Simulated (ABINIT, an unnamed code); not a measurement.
# CsTlF3 (Fm-3m): bands and cutoff in G0W0 with ABINIT

Wanted: a converged G0W0 gap of CsTlF3 (Fm-3m), or an estimate of the limit.

Method: LDA and many-body steps on it, plane waves, in ABINIT 10.8.3.

## Step 1: The structure

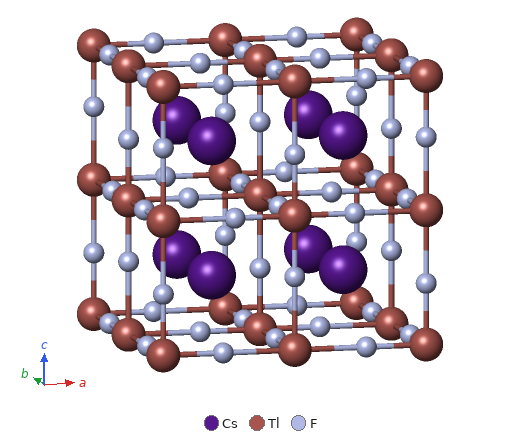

Start, viewed slightly off an axis; caesium purple, thallium brown, fluorine light blue. This picture shows the conventional cell, with its axes. Some periodic images of atoms are drawn too.

The cell and positions are those that the Materials Project relaxed with its own functionals (PBE, PBE+U or r2SCAN), kept fixed. Spin-orbit coupling is left out unless a step names it.

## Step 2: Empty states on the mesh, 2×2×2 mesh, 479 bands

This step: ABINIT 10.8.3; DFT, LDA, plane waves, norm-conserving pseudopotentials.

The sums over transitions need many empty states on a uniform mesh; this step solves for them.

run.abi reads:

```
acell 3*1.0 Angstrom
rprim 
  -0.000000000000 4.779973250000 4.779973250000
  4.779973250000 -0.000000000000 4.779973250000
  4.779973250000 4.779973250000 0.000000000000
ntypat 3
znucl 55 81 9
natom 10
typat 1 1 2 2 3 3 3 3 3 3
xred 
  0.750000000000 0.750000000000 0.750000000000
  0.250000000000 0.250000000000 0.250000000000
  0.500000000000 0.500000000000 0.500000000000
  0.000000000000 0.000000000000 0.000000000000
  0.772340010000 0.227659990000 0.227659990000
  0.227659990000 0.227659990000 0.772340010000
  0.227659990000 0.772340010000 0.772340010000
  0.227659990000 0.772340010000 0.227659990000
  0.772340010000 0.227659990000 0.772340010000
  0.772340010000 0.772340010000 0.227659990000
pp_dirpath "pseudos"
pseudos "Cs.upf, Tl.upf, F.upf"
ecut 36
ngkpt 2 2 2
nshiftk 1
shiftk 0 0 0
kptopt 1
chksymbreak 0
iscf -2
irdden 1
istwfk *1
nband 479
nbdbuf 42
tolwfr 1e-09
nstep 60
prtvol 0
indata_prefix "in"
outdata_prefix "out"
tmpdata_prefix "tmp"
```

Launch:

```console
OMP_NUM_THREADS=1 mpirun -n 3 abinit run.abi > log
```

Numbers of over 12 decimals in the logs are rounded to 6 here.

What it wrote:

```text
.Version 10.8.3 of ABINIT. v10.8.2 released Aug 2026.

 Symmetries : space group Fm -3 m (#225); Bravais cF (face-center cubic)
[... echo of the input left out ...]
== DATASET  1 ==================================================================
-   mpi_nproc: 3, omp_nthreads: 1 (-1 if OMP is not activated)

--- !DatasetInfo
iteration_state: {dtset: 1, }
dimensions: {natom: 10, nkpt: 3, mband: 479, nsppol: 1, nspinor: 1, nspden: 1, mpw: 15284, }
cutoff_energies: {ecut:  36.0, pawecutdg:  -1.0, }
[...]
3.09647    3.09647    3.12976    3.12980    3.13831    3.13833    3.13851    3.16303
   3.16312    3.16396    3.16732    3.16784    3.16861    3.17116    3.17127    3.17156
   3.17274    3.17450    3.18062    3.18131    3.18247    3.18948    3.20741
 prteigrs : prtvol=0 or 1, do not print more k-points.

== END DATASET(S) ==============================================================
================================================================================

 -outvars: echo values of variables after computation  --------
            nband         479
             nkpt           3
          spgroup         225
 [... the other variables as echoed above ...]

 Calculation completed.
```

It took 13 min on 3 MPI ranks of Intel Xeon Platinum 8488C (Sapphire Rapids), shared host; peak memory 0.9 GiB; 38 min of CPU time.

This step gave:

```yaml
gap: 2.044 eV
k_of_the_valence_top: 0.5, 0.5, 0
k_of_the_conduction_bottom: 0.5, 0, 0
least_direct_gap: 2.735 eV
k_points_computed: 3
lowest_point_of_the_top_converged_band_above_the_valence_top: 77.8167 eV
```

On this mesh the gap is 2.044 eV.

The density comes from a self-consistent run that is not shown.

## Step 3: Screening, 2×2×2 mesh, 99 bands, screening to 76.2 eV

The RPA dielectric matrix is built and inverted for each q.

This step: RPA screening on LDA, plane waves, norm-conserving pseudopotentials.

run.abi, as its differences from that of step 2:

```diff
@@ -28,10 +28,11 @@
 chksymbreak 0
-iscf -2
-irdden 1
 istwfk *1
-nband 479
-nbdbuf 42
-tolwfr 1e-09
-nstep 60
-prtvol 0
+occopt 1
+irdwfk 1
+optdriver 3
+nband 99
+ecuteps 2.8
+inclvkb 2
+awtr 1
+symchi 1
 indata_prefix "in"
```

Launch:

```console
OMP_NUM_THREADS=1 mpirun -n 4 abinit run.abi > log
```

What it wrote:

```text
.Version 10.8.3 of ABINIT. v10.8.2 released Aug 2026.

 Symmetries : space group Fm -3 m (#225); Bravais cF (face-center cubic)
[... echo of the input left out ...]
== DATASET  1 ==================================================================
-   mpi_nproc: 4, omp_nthreads: 1 (-1 if OMP is not activated)

--- !DatasetInfo
iteration_state: {dtset: 1, }
dimensions: {natom: 10, nkpt: 3, mband: 99, nsppol: 1, nspinor: 1, nspden: 1, mpw: 15284, }
cutoff_energies: {ecut:  36.0, pawecutdg:  -1.0, }
electrons: {nelect:   1.02000000E+02, charge:   0.00000000E+00, occopt:   1.00000000E+00, tsmear:   1.00000000E-02, }

 SCREENING: Calculation of the susceptibility and dielectric matrices

 Based on a program developped by R.W. Godby, V. Olevano, G. Onida, and L. Reining.
 Incorporated in ABINIT by V. Olevano, G.-M. Rignanese, and M. Torrent.
.Using double precision arithmetic ; gwpc =  8

[... cell and pseudopotentials left out ...]
--------------------------------------------------------------------------------

 ==== K-mesh for the wavefunctions ====
 Number of points in the irreducible wedge :     3
[... list of points left out ...]
 Together with 48 symmetry operations and time-reversal symmetry
 yields     8 points in the full Brillouin Zone.

 ==== Q-mesh for the screening function ====
 Number of points in the irreducible wedge :     3
[... list of points left out ...]
 Together with 48 symmetry operations and time-reversal symmetry
 yields     8 points in the full Brillouin Zone.

 setmesh: FFT mesh size selected  =    45x   45x   45
          total number of points  =        91125

 vcoul_init : cutoff-mode = AUXILIARY_FUNCTION
 q-points for optical limit:   1
     1)      0.000010    0.000020    0.000030

- screening: taking advantage of time-reversal symmetry
- Maximum band index for partially occupied states nbvw = 51
- Remaining bands to be divided among processors   nbcw = 48
- Number of bands treated by each node ~12

 Number of electrons calculated from density =  102.0000; Expected =  102.0000
 average of density, n =  0.069199
 r_s =    1.5110
 omega_plasma =   25.3749 [eV]

 calculating chi0 at frequencies [eV] :
  1    0.000000E+00    0.000000E+00
  2    0.000000E+00    2.537489E+01

--------------------------------------------------------------------------------
  q-point number  1        q = ( 0.000000, 0.000000, 0.000000) [r.l.u.]
--------------------------------------------------------------------------------
[... chi0 elements left out ...]
 For q-point:  0.000010 0.000020 0.000030
  dielectric constant =   3.2336
  dielectric constant without local fields =   3.5998

  Average fulfillment of the sum rule on Im[epsilon] for q-point    1 :     19.55  [%]
[... wings left out ...]
  q-point number  2        q = ( 0.500000, 0.000000, 0.000000) [r.l.u.]
--------------------------------------------------------------------------------
[... chi0 elements left out ...]
  Average fulfillment of the sum rule on Im[epsilon] for q-point    2 :     24.35  [%]

 [... 1 further q-points ...]
```

Wall time 59 s (4 MPI ranks); peak memory 3 GiB.

Numbers from this step:

```yaml
eps_infinity_with_local_fields_on_this_mesh_along_the_program_s_q_direction: 3.234
the_same_without_local_fields: 3.600
plasma_frequency: 25.37 eV
plane_waves_in_the_screening_matrix: 331
```

Local fields lower ε∞ by 10 %. On a Γ-centred mesh this coarse the value itself is usually too large, while a short band sum pulls it down.

## Step 4: 99 bands, 76.2 eV

The self-energy is evaluated for the states that the input lists, and the levels follow from it, in one-shot runs by the linearised quasiparticle equation.

This step: G0W0 on LDA, plane waves, norm-conserving pseudopotentials.

run.abi, as its differences from that of step 3:

```diff
@@ -31,8 +31,19 @@
 irdwfk 1
-optdriver 3
+optdriver 4
 nband 99
+gwcalctyp 0
+ecutsigx 36
+symsigma 1
+nkptgw 3
+kptgw 
+  0.5000000000 0.5000000000 0.0000000000
+  0.5000000000 0.0000000000 0.0000000000
+  0.0000000000 0.0000000000 0.0000000000
+bdgw 
+  50 53
+  49 54
+  50 55
 ecuteps 2.8
-inclvkb 2
-awtr 1
-symchi 1
+irdscr 1
+ppmodel 1
 indata_prefix "in"
```

What it wrote:

```text
.Version 10.8.3 of ABINIT. v10.8.2 released Aug 2026.

 Symmetries : space group Fm -3 m (#225); Bravais cF (face-center cubic)
[... echo of the input left out ...]
== DATASET  1 ==================================================================
-   mpi_nproc: 4, omp_nthreads: 1 (-1 if OMP is not activated)

--- !DatasetInfo
iteration_state: {dtset: 1, }
dimensions: {natom: 10, nkpt: 3, mband: 99, nsppol: 1, nspinor: 1, nspden: 1, mpw: 15284, }
cutoff_energies: {ecut:  36.0, pawecutdg:  -1.0, }
electrons: {nelect:   1.02000000E+02, charge:   0.00000000E+00, occopt:   1.00000000E+00, tsmear:   1.00000000E-02, }

 SIGMA: Calculation of the GW corrections

 Based on a program developped by R.W. Godby, V. Olevano, G. Onida, and L. Reining.
 Incorporated in ABINIT by V. Olevano, G.-M. Rignanese, and M. Torrent.
.Using double precision arithmetic ; gwpc =  8

[... cell and pseudopotentials left out ...]
--------------------------------------------------------------------------------

 ==== K-mesh for the wavefunctions ====
 Number of points in the irreducible wedge :     3
[... list of points left out ...]
 Together with 48 symmetry operations and time-reversal symmetry
 yields     8 points in the full Brillouin Zone.

 ==== Q-mesh for screening function ====
 Number of points in the irreducible wedge :     3
[... list of points left out ...]
 Together with 48 symmetry operations and time-reversal symmetry
 yields     8 points in the full Brillouin Zone.

 vcoul_init : cutoff-mode = AUXILIARY_FUNCTION
 q-points for optical limit:   1
     1)      0.000010    0.000020    0.000030
 setmesh: FFT mesh size selected  =    72x   72x   72
          total number of points  =       373248

 Number of electrons calculated from density =  102.0000; Expected =  102.0000
 average of density, n =  0.069199
 r_s =    1.5110
 omega_plasma =   25.3749 [eV]

 === KS Band Gaps ===
  >>>> For spin  1
   Minimum direct gap =   2.7351 [eV], located at k-point      :   0.5000  0.0000  0.0000
   Fundamental gap    =   2.0436 [eV], Top of valence bands at :   0.5000  0.5000  0.0000
                                       Bottom of conduction at :   0.5000  0.0000  0.0000
 SIGMA fundamental parameters:
 PLASMON POLE MODEL  1
 number of plane-waves for SigmaX                15185
 number of plane-waves for SigmaC and W            331
 number of plane-waves for wavefunctions         15185
 number of bands                                    99
 number of independent spin polarizations            1
 number of spinorial components                      1
 number of k-points in IBZ                           3
 number of q-points in IBZ                           3
 number of symmetry operations                      48
 number of k-points in BZ                            8
 number of q-points in BZ                            8
 number of frequencies for dSigma/dE                 9
 frequency step for dSigma/dE [eV]                0.25
 number of omega for Sigma on real axis              0
 max omega for Sigma on real axis  [eV]           0.00
 zcut for avoiding poles [eV]                     0.10

 EPSILON^-1 parameters (SCR file):
 dimension of the eps^-1 matrix on file            331
 dimension of the eps^-1 matrix used               331
 number of plane-waves for wavefunctions         15185
 number of bands                                    99
 number of q-points in IBZ                           3
 number of frequencies                               2
 number of real frequencies                          1
 number of imag frequencies                          1

 matrix elements of self-energy operator (all in [eV])

 Perturbative Calculation

--- !SelfEnergy_ee
iteration_state: {dtset: 1, }
kpoint     : [   0.500,    0.500,    0.000, ]
spin       : 1
KS_gap     :    2.768
QP_gap     :    5.332
Delta_QP_KS:    2.563
data: !SigmaeeData |
     Band     E0 <VxcDFT>   SigX SigC(E0)      Z dSigC/dE  Sig(E)    E-E0       E
       50   0.401 -23.521 -29.614   5.011   0.760  -0.316 -24.343  -0.822  -0.421
       51   2.259 -20.339 -23.630   3.088   0.796  -0.256 -20.500  -0.162   2.097
       52   5.027 -19.373 -15.271  -1.146   0.812  -0.231 -16.971   2.402   7.429
       53   6.954 -11.106  -6.854  -1.968   0.851  -0.175  -9.161   1.945   8.899

--- !SelfEnergy_ee
iteration_state: {dtset: 1, }
kpoint     : [   0.500,    0.000,    0.000, ]
spin       : 1
KS_gap     :    2.735
QP_gap     :    5.169
Delta_QP_KS:    2.434
data: !SigmaeeData |
     Band     E0 <VxcDFT>   SigX SigC(E0)      Z dSigC/dE  Sig(E)    E-E0       E
       49   0.049 -22.427 -29.165   5.476   0.748  -0.337 -23.371  -0.944  -0.895
       50   0.049 -22.427 -29.165   5.476   0.748  -0.337 -23.371  -0.944  -0.895
[...]
--- !SelfEnergy_ee
iteration_state: {dtset: 1, }
kpoint     : [   0.000,    0.000,    0.000, ]
spin       : 1
KS_gap     :    5.150
QP_gap     :    8.298
Delta_QP_KS:    3.147
data: !SigmaeeData |
     Band     E0 <VxcDFT>   SigX SigC(E0)      Z dSigC/dE  Sig(E)    E-E0       E
[...]
53   6.904  -9.964  -5.388  -2.153   0.859  -0.164  -7.881   2.082   8.986
       54   6.904  -9.964  -5.388  -2.153   0.859  -0.164  -7.881   2.082   8.986
       55   6.904  -9.964  -5.388  -2.153   0.859  -0.164  -7.881   2.082   8.986

 New Fermi energy :        1.606115E-01 Ha ,    4.370461E+00 eV

 === QP Band Gaps ===
  >>>> For spin  1
   Minimum direct gap =   5.1689 [eV], located at k-point      :   0.5000  0.0000  0.0000
   Fundamental gap    =   4.5461 [eV], Top of valence bands at :   0.5000  0.5000  0.0000
                                       Bottom of conduction at :   0.5000  0.0000  0.0000

== END DATASET(S) ==============================================================
================================================================================

 -outvars: echo values of variables after computation  --------
           etotal      0.0000000000E+00
            nband          99
             nkpt           3
          spgroup         225
 [... the other variables as echoed above ...]

 Calculation completed.
```

It took 22 s on 4 MPI ranks; peak memory 2.5 GiB.

This step gave:

| Property | Result |
| --- | --- |
| G0W0 gap on the points computed | 4.547 eV |
| starting gap on the mesh | 2.044 eV |
| k of the valence top | 0.5, 0.5, 0 |
| k of the conduction bottom | 0.5, 0, 0 |
| Z at the valence top | 0.796 |
| Z at the conduction bottom | 0.829 |
| least direct G0W0 gap on the computed points | 5.169 eV |

The gap on the mesh goes from 2.04 eV to 4.55 eV, a correction of +2.50 eV.

## Step 5: Screening, 2×2×2 mesh, 208 bands, screening to 141.5 eV

This step: RPA screening on LDA, plane waves, norm-conserving pseudopotentials.

run.abi, as its differences from that of step 4:

```diff
@@ -31,19 +31,8 @@
 irdwfk 1
-optdriver 4
-nband 99
-gwcalctyp 0
-ecutsigx 36
-symsigma 1
-nkptgw 3
-kptgw 
-  0.5000000000 0.5000000000 0.0000000000
-  0.5000000000 0.0000000000 0.0000000000
-  0.0000000000 0.0000000000 0.0000000000
-bdgw 
-  50 53
-  49 54
-  50 55
-ecuteps 2.8
-irdscr 1
-ppmodel 1
+optdriver 3
+nband 208
+ecuteps 5.2
+inclvkb 2
+awtr 1
+symchi 1
 indata_prefix "in"
```

What it wrote:

```text
.Version 10.8.3 of ABINIT. v10.8.2 released Aug 2026.

 Symmetries : space group Fm -3 m (#225); Bravais cF (face-center cubic)
[... echo of the input left out ...]
== DATASET  1 ==================================================================
-   mpi_nproc: 4, omp_nthreads: 1 (-1 if OMP is not activated)

--- !DatasetInfo
iteration_state: {dtset: 1, }
dimensions: {natom: 10, nkpt: 3, mband: 208, nsppol: 1, nspinor: 1, nspden: 1, mpw: 15284, }
cutoff_energies: {ecut:  36.0, pawecutdg:  -1.0, }
electrons: {nelect:   1.02000000E+02, charge:   0.00000000E+00, occopt:   1.00000000E+00, tsmear:   1.00000000E-02, }

 SCREENING: Calculation of the susceptibility and dielectric matrices

 Based on a program developped by R.W. Godby, V. Olevano, G. Onida, and L. Reining.
 Incorporated in ABINIT by V. Olevano, G.-M. Rignanese, and M. Torrent.
.Using double precision arithmetic ; gwpc =  8

[... cell and pseudopotentials left out ...]
--------------------------------------------------------------------------------

 ==== K-mesh for the wavefunctions ====
 Number of points in the irreducible wedge :     3
[... list of points left out ...]
 Together with 48 symmetry operations and time-reversal symmetry
 yields     8 points in the full Brillouin Zone.

 ==== Q-mesh for the screening function ====
 Number of points in the irreducible wedge :     3
[... list of points left out ...]
 Together with 48 symmetry operations and time-reversal symmetry
 yields     8 points in the full Brillouin Zone.

 setmesh: FFT mesh size selected  =    48x   48x   48
          total number of points  =       110592

 vcoul_init : cutoff-mode = AUXILIARY_FUNCTION
 q-points for optical limit:   1
     1)      0.000010    0.000020    0.000030

- screening: taking advantage of time-reversal symmetry
- Maximum band index for partially occupied states nbvw = 51
- Remaining bands to be divided among processors   nbcw = 157
- Number of bands treated by each node ~39

 Number of electrons calculated from density =  102.0000; Expected =  102.0000
 average of density, n =  0.069199
 r_s =    1.5110
 omega_plasma =   25.3749 [eV]

 calculating chi0 at frequencies [eV] :
  1    0.000000E+00    0.000000E+00
  2    0.000000E+00    2.537489E+01

--------------------------------------------------------------------------------
  q-point number  1        q = ( 0.000000, 0.000000, 0.000000) [r.l.u.]
--------------------------------------------------------------------------------
[... chi0 elements left out ...]
 For q-point:  0.000010 0.000020 0.000030
  dielectric constant =   3.3382
  dielectric constant without local fields =   3.7916

  Average fulfillment of the sum rule on Im[epsilon] for q-point    1 :     46.94  [%]
[... wings left out ...]
  q-point number  2        q = ( 0.500000, 0.000000, 0.000000) [r.l.u.]
--------------------------------------------------------------------------------
[... chi0 elements left out ...]
  Average fulfillment of the sum rule on Im[epsilon] for q-point    2 :     52.66  [%]

 [... 1 further q-points ...]
```

Run time: 4.1 min. Hardware: 4 MPI ranks; peak memory 3.9 GiB; 17 min of CPU time.

Numbers from this step:

| Item | Value |
| --- | --- |
| ε∞ with local fields, on this mesh, along the program's q direction | 3.338 |
| the same without local fields | 3.792 |
| plasma frequency | 25.37 eV |
| plane waves in the screening matrix | 869 |

(Continued in part 2 of 2.)

[Paths, hosts, dates, memory and timing lines, banners, echoed tables and standing remarks are left out of the program output.]

[Logs are printed without paths, hosts, clocks, repeated set-up lines and the standing remarks that a program may print on its own settings, such as how far it seeks lower states.]

[Runs of the session that timed out or met a known fault of the program may be left out.]

[Hosts, paths, dates, database ids (printed as entryN), source tags and the programs' standing remarks are cut or masked in the printed files.]

[G0W0 gaps are taken among the corrected bands and points alone; a level outside them can change the order at an edge.]

[Where the unnamed code stands beside ABINIT at settings called matched, ABINIT's density can come from a denser mesh and the files from another edition; pairs whose starting gaps differed by over 0.03 eV were left out, so agreement reads better than it is.]
